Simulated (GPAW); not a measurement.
**TlAg3Te2: convergence and level of theory in optics**

How far do the settings move the optical read-outs of TlAg3Te2?

Method: DFT, PBE, plane-wave PAW (GPAW data sets), scalar-relativistic, RPA, optical limit, in GPAW 26.7.0.

## 1. Set-up

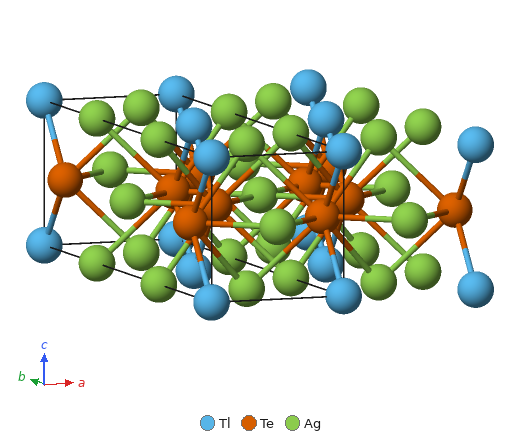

Start, viewed slightly off an axis; thallium blue, tellurium orange, silver green. 2×1×1 cells are drawn. This picture shows the conventional cell, with its axes. Some periodic images of atoms are drawn too.

As a file:

```
Tl Te Ag
1.0
     2.30000   -7.72500    0.00000
     2.30000    7.72500    0.00000
     0.00000    0.00000    4.76000
Tl Te Ag
1 2 3
Direct
  0.00000 0.00000 0.00000
  0.87500 0.12500 0.50000
  0.12500 0.87500 0.50000
  0.68500 0.31500 0.00000
  0.31500 0.68500 0.00000
  0.50000 0.50000 0.50000
```

## 2. Bands for the response

At the fixed density, many empty bands are solved on the mesh of the response, since the spectrum sums over them.

This step: DFT, PBE, plane-wave PAW (GPAW data sets), scalar-relativistic, bands at fixed density (GPAW 26.7.0).

Input file nscf.py:

```python
from ase.dft.bandgap import bandgap
from gpaw import GPAW, FermiDirac

calc = GPAW('gs.gpw').fixed_density(kpts={'size': (8, 8, 8), 'gamma': True}, nbands=78, convergence={'bands': 72},
                                    occupations=FermiDirac(0.05), txt='nscf.txt')
print('gap (eV)', bandgap(calc, output=None)[0])
print('direct gap (eV)', bandgap(calc, direct=True, output=None)[0])
calc.write('full.gpw', mode='all')
```

Started as:

```
> OMP_NUM_THREADS=1 python nscf.py
```

The log of the run:

```text
Diagonalizing LCAO Hamiltonian
Converting LCAO to pw mode
convergence criteria:
- Maximum integral of absolute [eigenst]ate change: 4e-08 eV^2 / valence electron
maximum number of iterations: 150

SCF iterations
|iter     |      energy | eigst |  dens |
|iter:   1||             | +2.70 |       |
|iter:   2||             | +1.44 |       |
|iter:   3||             | +0.66 |       |
[...]
|iter:  17||             | -6.90 |       |
|iter:  18||             | -7.36 |       |
|iter:  19||             | -7.73c|       |
SCF steps: 19
  __  _  _
 | _ |_)|_||  |
 |__||  | ||/\| - 26.7.0

Versions:
  Python: 3.12.14
  ASE:    3.29.0
  Numpy:  2.5.5
  Scipy:  1.18.1
  Libxc:  7.0.0

Input parameters:
  mode=PW(ecut=400.0),
  convergence={'bands': 72},
  gpts=array([40, 40, 24]),
  kpts=MonkhorstPack(size=(8, 8, 8), gamma=True),
  maxiter=150,
  nbands=78,
  occupations=Occupations(name='fermi-dirac', width=0.05, fixmagmom=False),
  parallel={},
  xc=XC(name='PBE')

--- standard output ---
gap (eV) 0.0
direct gap (eV) 0.0
```

Elapsed: 15 min, on 1 thread of Intel Xeon Platinum 8488C (Sapphire Rapids), shared host; peak memory 0.73 GiB.

## 3. Dielectric function, RPA

Transitions between filled and empty bands, summed over the zone, give the optical response, so mesh, band count and broadening shape it.

The induced potential is part of this response.

This step: DFT, PBE, plane-wave PAW (GPAW data sets), scalar-relativistic, RPA, optical limit (GPAW 26.7.0).

Input file df.py:

```python
from gpaw.response.df import DielectricFunction

df = DielectricFunction('full.gpw', frequencies={'type': 'nonlinear', 'domega0': 0.03, 'omega2': 8},
                        ecut=50,
                        eta=0.15,
                        nbands=72,
                        rate=0.2,
                        txt='df.txt')
for direction in ['x', 'y', 'z']:
    df.get_dielectric_function(xc='RPA', direction=direction, filename=f'df_{direction}.csv')
```

Started as:

```
> OMP_NUM_THREADS=1 python df.py
```

The log of the run:

```text
Using integrator: PointIntegrator
NonLinearFrequencyDescriptor(from 0.000 to 73.623 eV, 511 points)
Nonperiodic BCs:  [False False False]
Using integrator: PointIntegrator
NonLinearFrequencyDescriptor(from 0.000 to 73.623 eV, 511 points)
Nonperiodic BCs:  [False False False]
Using integrator: PointIntegrator

Calculating chi0 body with:
    Ground state adapter containing:
    Number of spins: 1
    Number of kpoints: 512
    Number of irreducible kpoints: 105
    Number of completely occupied states: 36
    Number of partially occupied states: 40

[...]
Integral kind: spectral function wings

Calculating drude chi0 with:
    Number of frequency points:511
    Plasma frequency decay rate: 0.2 eV

    Ground state adapter containing:
    Number of spins: 1
    Number of kpoints: 512
    Number of irreducible kpoints: 105
    Number of completely occupied states: 36
    Number of partially occupied states: 40

Symmetries of q_c:
    Direct symmetries (Uq -> q): 8
    Indirect symmetries (TUq -> q): 0
In total 8 allowed symmetries.

105 groups of equivalent kpoints. 79.4921875% reduction.

Integral kind: intraband
Plasma frequency:
[[3.97-0.j 0.  +0.j 0.  +0.j]
 [0.  +0.j 2.41-0.j 0.  +0.j]
 [0.  +0.j 0.  +0.j 4.16-0.j]]
```

The job ended after 3 min (1 thread; peak memory 0.84 GiB).

The Im ε has structure finer than the step of the table below, so its rows give means over 1 eV, whole bins alone (the curve runs from 0.619 to 13.7 eV). Peaks (eV: height): E ∥ x 3.1: 12.2; E ∥ z 1.2: 37.6.

Sum at mesh points, not converged in k. Table of Im ε by photon energy; means over each step:

| photon energy (eV) | E ∥ x | E ∥ y | E ∥ z |
| --- | --- | --- | --- |
| 2 | 8.69 | 11.7 | 16.0 |
| 3 | 10.8 | 6.15 | 10.5 |
| 4 | 9.48 | 6.00 | 6.85 |
| 5 | 5.72 | 5.48 | 4.43 |
| 6 | 3.88 | 4.28 | 2.91 |
| 7 | 2.88 | 2.89 | 1.88 |
| 8 | 2.11 | 2.22 | 1.60 |
| 9 | 1.41 | 1.66 | 1.21 |
| 10 | 1.13 | 1.06 | 0.897 |
| 11 | 0.849 | 0.908 | 0.723 |
| 12 | 0.747 | 0.887 | 0.658 |
| 13 | 0.704 | 0.790 | 0.633 |

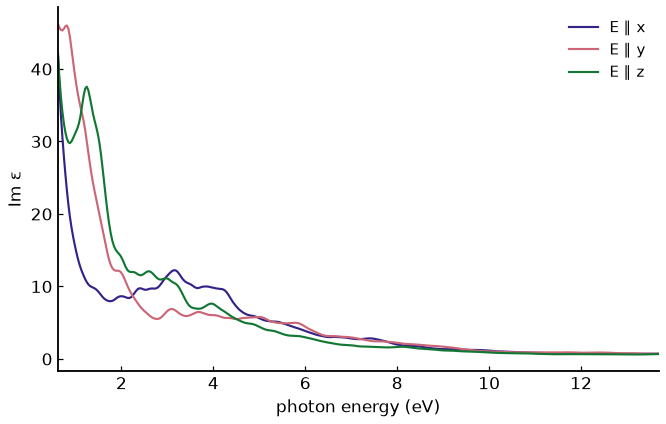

Im ε, plotted against photon energy.

## 4. Carrier damping, 0.01 eV

The carriers' scattering rate is a typed number in the Drude term.

Edit df.py of step 3 so:

```diff
@@ -6,5 +6,5 @@
                         nbands=72,
-                        rate=0.2,
+                        rate=0.01,
                         txt='df.txt')
-for direction in ['x', 'y', 'z']:
+for direction in ['x']:
     df.get_dielectric_function(xc='RPA', direction=direction, filename=f'df_{direction}.csv')
```

Started as:

```
> OMP_NUM_THREADS=1 python df.py
```

The log of the run:

```text
Using integrator: PointIntegrator
NonLinearFrequencyDescriptor(from 0.000 to 73.623 eV, 511 points)
Nonperiodic BCs:  [False False False]
Using integrator: PointIntegrator
NonLinearFrequencyDescriptor(from 0.000 to 73.623 eV, 511 points)
Nonperiodic BCs:  [False False False]
Using integrator: PointIntegrator

Calculating chi0 body with:
    Ground state adapter containing:
    Number of spins: 1
    Number of kpoints: 512
    Number of irreducible kpoints: 105
    Number of completely occupied states: 36
    Number of partially occupied states: 40

[...]
Integral kind: spectral function wings

Calculating drude chi0 with:
    Number of frequency points:511
    Plasma frequency decay rate: 0.01 eV

    Ground state adapter containing:
    Number of spins: 1
    Number of kpoints: 512
    Number of irreducible kpoints: 105
    Number of completely occupied states: 36
    Number of partially occupied states: 40

Symmetries of q_c:
    Direct symmetries (Uq -> q): 8
    Indirect symmetries (TUq -> q): 0
In total 8 allowed symmetries.

105 groups of equivalent kpoints. 79.4921875% reduction.

Integral kind: intraband
Plasma frequency:
[[3.97-0.j 0.  +0.j 0.  +0.j]
 [0.  +0.j 2.41-0.j 0.  +0.j]
 [0.  +0.j 0.  +0.j 4.16-0.j]]
```

The job ended after 3 min (1 thread; peak memory 0.84 GiB).

The Im ε has structure finer than the step of the table below, so its rows give means over 1 eV, whole bins alone (the curve runs from 0.619 to 13.7 eV). Peaks (eV: height): base run 3.1: 12.2; carrier damping, 0.01 eV 3.1: 12.0.

The runs together. The Im ε by photon energy; means over each step:

| photon energy (eV) | base run | carrier damping, 0.01 eV |
| --- | --- | --- |
| 2 | 8.69 | 7.86 |
| 3 | 10.8 | 10.5 |
| 4 | 9.48 | 9.38 |
| 5 | 5.72 | 5.68 |
| 6 | 3.88 | 3.86 |
| 7 | 2.88 | 2.86 |
| 8 | 2.11 | 2.10 |
| 9 | 1.41 | 1.40 |
| 10 | 1.13 | 1.13 |
| 11 | 0.849 | 0.844 |
| 12 | 0.747 | 0.744 |
| 13 | 0.704 | 0.701 |

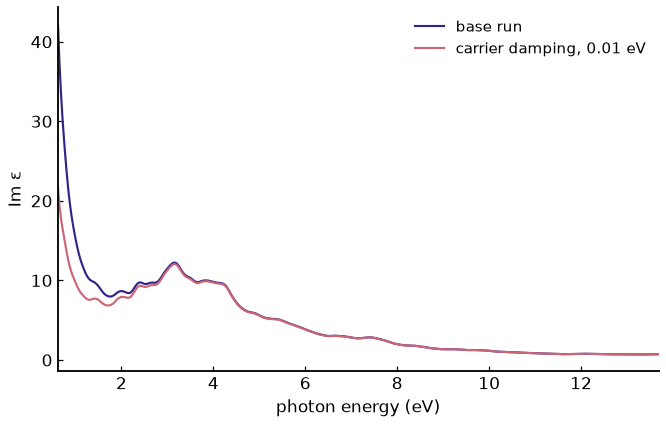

Im ε, plotted against photon energy.

## 5. ALDA kernel

ALDA on top of RPA lets exchange and correlation respond too.

This step: DFT, PBE, plane-wave PAW (GPAW data sets), scalar-relativistic, linear-response TDDFT with the ALDA kernel, optical limit (GPAW 26.7.0).

Input file df.py:

```python
from gpaw.response.df import DielectricFunction

df = DielectricFunction('full.gpw', frequencies={'type': 'nonlinear', 'domega0': 0.03, 'omega2': 8},
                        ecut=50,
                        eta=0.15,
                        nbands=72,
                        rate=0.2,
                        txt='df.txt')
for direction in ['x']:
    df.get_dielectric_function(xc='ALDA', direction=direction, filename=f'df_{direction}.csv')
```

Started as:

```
> OMP_NUM_THREADS=1 python df.py
```

The log of the run:

```text
Using integrator: PointIntegrator
NonLinearFrequencyDescriptor(from 0.000 to 73.623 eV, 511 points)
Nonperiodic BCs:  [False False False]
Using integrator: PointIntegrator
NonLinearFrequencyDescriptor(from 0.000 to 73.623 eV, 511 points)
Nonperiodic BCs:  [False False False]
Using integrator: PointIntegrator

Calculating chi0 body with:
    Ground state adapter containing:
    Number of spins: 1
    Number of kpoints: 512
    Number of irreducible kpoints: 105
    Number of completely occupied states: 36
    Number of partially occupied states: 40

[...]
Integral kind: spectral function wings

Calculating drude chi0 with:
    Number of frequency points:511
    Plasma frequency decay rate: 0.2 eV

    Ground state adapter containing:
    Number of spins: 1
    Number of kpoints: 512
    Number of irreducible kpoints: 105
    Number of completely occupied states: 36
    Number of partially occupied states: 40

Symmetries of q_c:
    Direct symmetries (Uq -> q): 8
    Indirect symmetries (TUq -> q): 0
In total 8 allowed symmetries.

105 groups of equivalent kpoints. 79.4921875% reduction.

Integral kind: intraband
Plasma frequency:
[[3.97-0.j 0.  +0.j 0.  +0.j]
 [0.  +0.j 2.41-0.j 0.  +0.j]
 [0.  +0.j 0.  +0.j 4.16-0.j]]
```

The job ended after 4 min (1 thread; peak memory 1.9 GiB).

The Im ε has structure finer than the step of the table below, so its rows give means over 1 eV, whole bins alone (the curve runs from 0.619 to 13.7 eV). Peaks (eV: height): base run 3.1: 12.2; ALDA kernel 3.1: 12.6.

The runs together. The Im ε by photon energy; means over each step:

| photon energy (eV) | base run | ALDA kernel |
| --- | --- | --- |
| 2 | 8.69 | 8.85 |
| 3 | 10.8 | 11.0 |
| 4 | 9.48 | 9.68 |
| 5 | 5.72 | 5.80 |
| 6 | 3.88 | 3.96 |
| 7 | 2.88 | 2.96 |
| 8 | 2.11 | 2.14 |
| 9 | 1.41 | 1.43 |
| 10 | 1.13 | 1.16 |
| 11 | 0.849 | 0.867 |
| 12 | 0.747 | 0.767 |
| 13 | 0.704 | 0.725 |

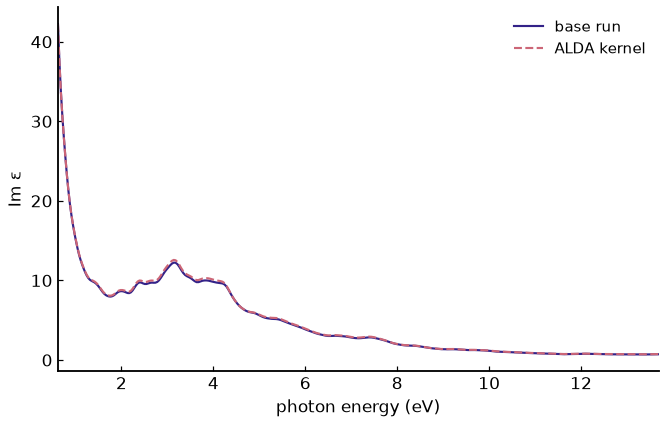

Im ε, plotted against photon energy.

## 6. Fewer bands

Transitions reach only as high as the empty bands summed, and the bands left out also lower the static response.

This step: DFT, PBE, plane-wave PAW (GPAW data sets), scalar-relativistic, RPA, optical limit (GPAW 26.7.0).

Input file df.py:

```python
from gpaw.response.df import DielectricFunction

df = DielectricFunction('full.gpw', frequencies={'type': 'nonlinear', 'domega0': 0.03, 'omega2': 8},
                        ecut=50,
                        eta=0.15,
                        nbands=49,
                        rate=0.2,
                        txt='df.txt')
for direction in ['x']:
    df.get_dielectric_function(xc='RPA', direction=direction, filename=f'df_{direction}.csv')
```

Started as:

```
> OMP_NUM_THREADS=1 python df.py
```

The log of the run:

```text
Using integrator: PointIntegrator
NonLinearFrequencyDescriptor(from 0.000 to 63.696 eV, 495 points)
Nonperiodic BCs:  [False False False]
Using integrator: PointIntegrator
NonLinearFrequencyDescriptor(from 0.000 to 63.696 eV, 495 points)
Nonperiodic BCs:  [False False False]
Using integrator: PointIntegrator

Calculating chi0 body with:
    Ground state adapter containing:
    Number of spins: 1
    Number of kpoints: 512
    Number of irreducible kpoints: 105
    Number of completely occupied states: 36
    Number of partially occupied states: 40

[...]
Integral kind: spectral function wings

Calculating drude chi0 with:
    Number of frequency points:495
    Plasma frequency decay rate: 0.2 eV

    Ground state adapter containing:
    Number of spins: 1
    Number of kpoints: 512
    Number of irreducible kpoints: 105
    Number of completely occupied states: 36
    Number of partially occupied states: 40

Symmetries of q_c:
    Direct symmetries (Uq -> q): 8
    Indirect symmetries (TUq -> q): 0
In total 8 allowed symmetries.

105 groups of equivalent kpoints. 79.4921875% reduction.

Integral kind: intraband
Plasma frequency:
[[3.97-0.j 0.  +0.j 0.  +0.j]
 [0.  +0.j 2.41-0.j 0.  +0.j]
 [0.  +0.j 0.  +0.j 4.16-0.j]]
```

Run time: 1.7 min. Hardware: 1 thread; peak memory 0.84 GiB.

The runs together. Im ε against photon energy; read off at these points:

| photon energy (eV) | base run | fewer bands |
| --- | --- | --- |
| 1.0 | 15.3 | 15.2 |
| 2.0 | 8.65 | 8.49 |
| 3.0 | 11.5 | 11.1 |
| 3.1 | 12.1 | 11.8 |
| 3.2 | 12.1 | 11.8 |
| 4.0 | 9.81 | 9.71 |
| 5.0 | 5.62 | - |
| 6.0 | 3.85 | - |
| 7.0 | 2.82 | - |
| 8.0 | 1.98 | - |
| 9.0 | 1.35 | - |
| 10.0 | 1.15 | - |
| 11.0 | 0.847 | - |
| 12.0 | 0.769 | - |
| 13.0 | 0.702 | - |

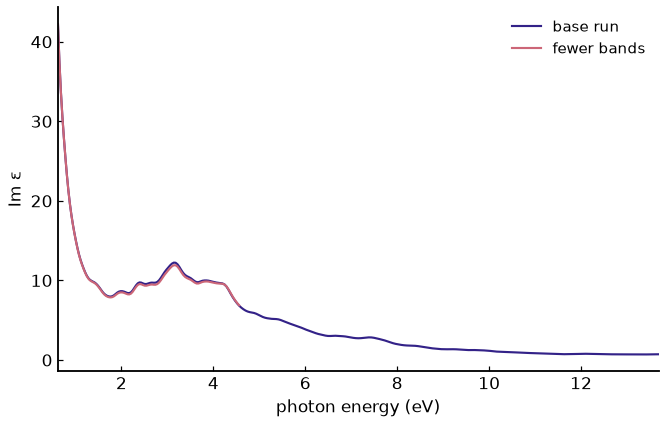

Im ε against photon energy.

The Im ε (base run) has a distinct peak at 3.14 eV. 

## 7. What came out

The carriers' damping of 0.2 eV is typed, not computed; it shapes the response at the lowest energies. Spin-orbit coupling is left out although heavy atoms are present. The curves end at 14 eV, about where the summed bands run out. In this version of GPAW the matrix elements of the optical limit are incomplete, which can lower ε − 1 by up to a tenth where first-row anions or d states rule, and shift it by more in d metals. GPAW's carrier term has the form −ωp²/(ω + i·rate)², which damps like twice the rate and fails at low energy, so the curves leave the lowest energies out. In the base run the sum runs over mesh points 0.18 Å⁻¹ apart with no interpolation, so peaks are partly noise of the mesh, and the Drude plasma energy, a sum over the Fermi surface, isn't converged.

[Machine, clock and banner lines and Python warnings are left out of the logs.]

[Logs are printed without paths, hosts, clocks, repeated set-up lines and the standing remarks that a program may print on its own settings, such as how far it seeks lower states.]

[Hosts, paths, dates, database ids (printed as entryN), source tags and the programs' standing remarks are cut or masked in the printed files.]
